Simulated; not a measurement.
Consider this structure.

```
Ge
1.0
     5.14898    0.00000    0.00000
     0.00000    5.14898    0.00000
     0.00000    0.00000    2.79483
Ge
4
Direct
  0.50000 0.00000 0.75000
  0.50000 0.50000 0.50000
  0.00000 0.50000 0.25000
  0.00000 0.00000 0.00000
```

**Before looking at a picture, describe the arrangement of atoms.**

The element is germanium. Space group: I4_1/amd (No. 141). Lattice: body-centred tetragonal. Its structure type: β-tin type. The cell holds four atoms. The Ge atoms are each bonded to six Ge at 2.67 to 2.79 Å. The bonds build a three-dimensional framework.

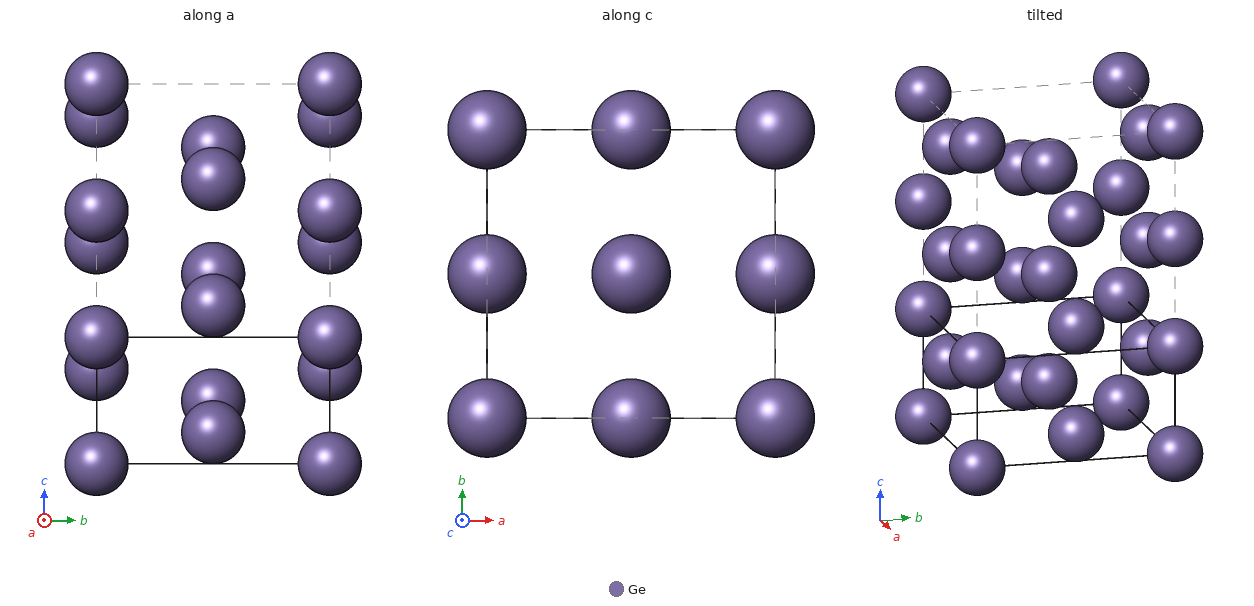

Structure drawing (spheres-only), viewed along the a axis, along the c axis and slightly off an axis. The conventional unit cell (solid box) is repeated to 1×1×3 cells. Colours: germanium purple.

The model was built from a structure listed in the Materials Project. Earlier steps of the study may have refined or changed the cell and positions. A calculation with the program used it as input.

The PBE single point behind this (2 atoms in its input) took 1 s (wall time) on one thread (processor not recorded). The program was a development build.
